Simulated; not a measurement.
# SrO: Seebeck coefficient, conductivity and power factor with holes

SrO (space group Fm3̄m, No. 225); a = 5.133 Å, at 300 K. Bands from Quantum ESPRESSO (PBE, 22 × 22 × 22 k-points) were interpolated to a fine mesh. The Boltzmann equation is solved for rigid bands with a constant relaxation time τ.

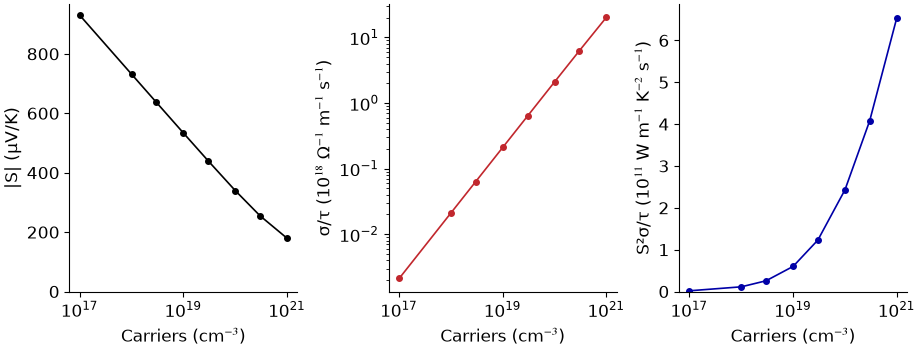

More holes conduct better but lower |S|; S²σ weighs the two. Here S²σ/τ still rises at 10²¹ cm⁻³, the heaviest doping shown, where |S| is 179 µV/K. To turn this into a power factor one needs τ, which these bands don't give: with τ = 10 fs it would be 65 µW cm⁻¹ K⁻². Dopants may not dissolve in such amounts. Holes in wide-gap oxides tend to be trapped, so they may not conduct in bands at all.

Values given without a source come from calculations.

Wall times in the study that this comes from, which may hold more runs than are used here (Quantum ESPRESSO's pw.x, PBE, SrO, 2 atoms, cutoff 84 Ry), all on 4 MPI ranks of Intel Xeon 6975P-C (Granite Rapids), shared host:

| run | k-mesh | dense mesh | wall time |
| --- | --- | --- | --- |
| SCF | 6×6×6 | – | 2.5 s |
| SCF | 8×8×8 | – | 4.8 s |
| states at fixed density | 22×22×22 | 22×22×22 | 22 s |
| bands at fixed density | – | – | 16 s |

Each time is that of one step. Some steps read the files of earlier runs, which need not all be listed here.

[This study's Quantum ESPRESSO runs used version 7.5.]
